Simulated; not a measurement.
## Run report: CH$_{8}$B$_{2}$, single-point calculation

System: CH$_{8}$B$_{2}$ (diborane mono Me).
Method: RKS B2PLYP (frozen core)/def2-TZVP.

The geometry comes from this level: r2SCAN-D4/def2-TZVP.

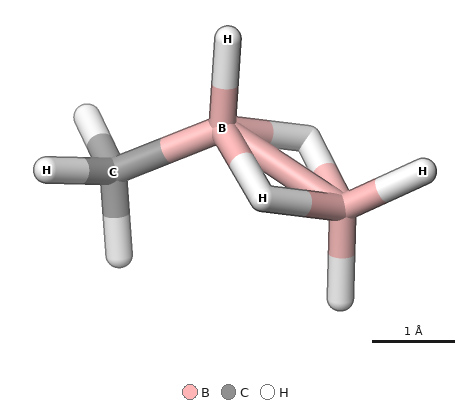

*The input geometry (stick view, seen at a tilt).*

Bond lengths as drawn: B–B 1.77 Å, B–C 1.57 Å, B–H 1.19 to 1.34 Å and C–H 1.09 Å.

### Input file
```yaml
crystal:
  periodic: [false, false, false]
  atoms:
    - {symbol: B, position_ang: [-0.367640, 0.447661, 0.017837]}
    - {symbol: C, position_ang: [-0.961932, -0.836460, 0.698598]}
    - {symbol: H, position_ang: [-0.986288, 1.468647, -0.039907]}
    - {symbol: H, position_ang: [0.845453, 0.755550, 0.494821]}
    - {symbol: B, position_ang: [1.247841, 0.471495, -0.706459]}
    - {symbol: H, position_ang: [1.650241, 1.471953, -1.210491]}
    - {symbol: H, position_ang: [1.898031, -0.527389, -0.669859]}
    - {symbol: H, position_ang: [0.085850, 0.198741, -1.217417]}
    - {symbol: H, position_ang: [-1.896188, -1.127464, 0.207552]}
    - {symbol: H, position_ang: [-1.226306, -0.626063, 1.739885]}
    - {symbol: H, position_ang: [-0.289061, -1.696671, 0.685450]}
basis:
  gaussian: {orbitals: def2-TZVP, initial_orbitals: start.molden}
hamiltonian: {xc: {name: B2PLYP}}
scf: {omitted_lower_state_checks: [starts]}
```

Hardware: 4 threads of Arm Neoverse V1, 23 GiB of memory available, shared host.

Command:
```bash
dft run in.yaml --threads 4 --pin off --events-out ev --progress --plain --max-ram 3916MiB
```

### Output
```
Functional definition: B2PLYP
  name "B2PLYP"
  cite "Grimme, J. Chem. Phys. 124, 034108 (2006) doi:10.1063/1.2148954"
  cite "Becke, Phys. Rev. A 38, 3098 (1988) doi:10.1103/PhysRevA.38.3098"
  cite "Lee, Yang & Parr, Phys. Rev. B 37, 785 (1988) doi:10.1103/PhysRevB.37.785"
  parameter a = 0.53
  parameter c = 0.27
  exchange = (1 - a)*b88_x + a*exact_x
  correlation = (1 - c)*lyp_c + c*(mp2_os + mp2_ss)
these checks for a lower state are left out or cut short: starts
978 factors; integrals over basis functions are off by at most 1.2e-3 eV
mean field evaluation 1: about -2513.8569 eV, gradient 5.8e0 eV
mean field evaluation 2: about -2513.9391 eV, gradient 7.3e-2 eV
mean field evaluation 4: about -2513.9390 eV, gradient 3.9e-5 eV
mean field -2513.93897341 eV, -92.3855532639 hartree, gradient 1.4e-6 eV, S^2 0.000000; 0 other end points of the search recorded, 0 dependent functions left out
3 core orbitals not correlated: weight in the atoms' cores, before any rotation towards them, 1.000 or more for the frozen orbitals, at most 0.000 for the correlated occupied ones
reference -2513.93914108 eV, -92.3855594255 hartree; 9, 9 occupied and 129, 129 virtual orbitals, 978 factors
second order -13.79643732 eV of doubles, -0.00000000 eV of singles
Total energy: -2517.66417916 eV, -92.5224520499 hartree
Checks for a lower state left out: starts
```

### Summary

```tsv
quantity	value
outcome	converged
total energy	−2517.6642 eV
mean-field energy	−2513.9391 eV
SCF solution under orbital rotations	stable
wall time	1.3 s (CPU time 4.6 s)
peak memory	0.3 GiB
```
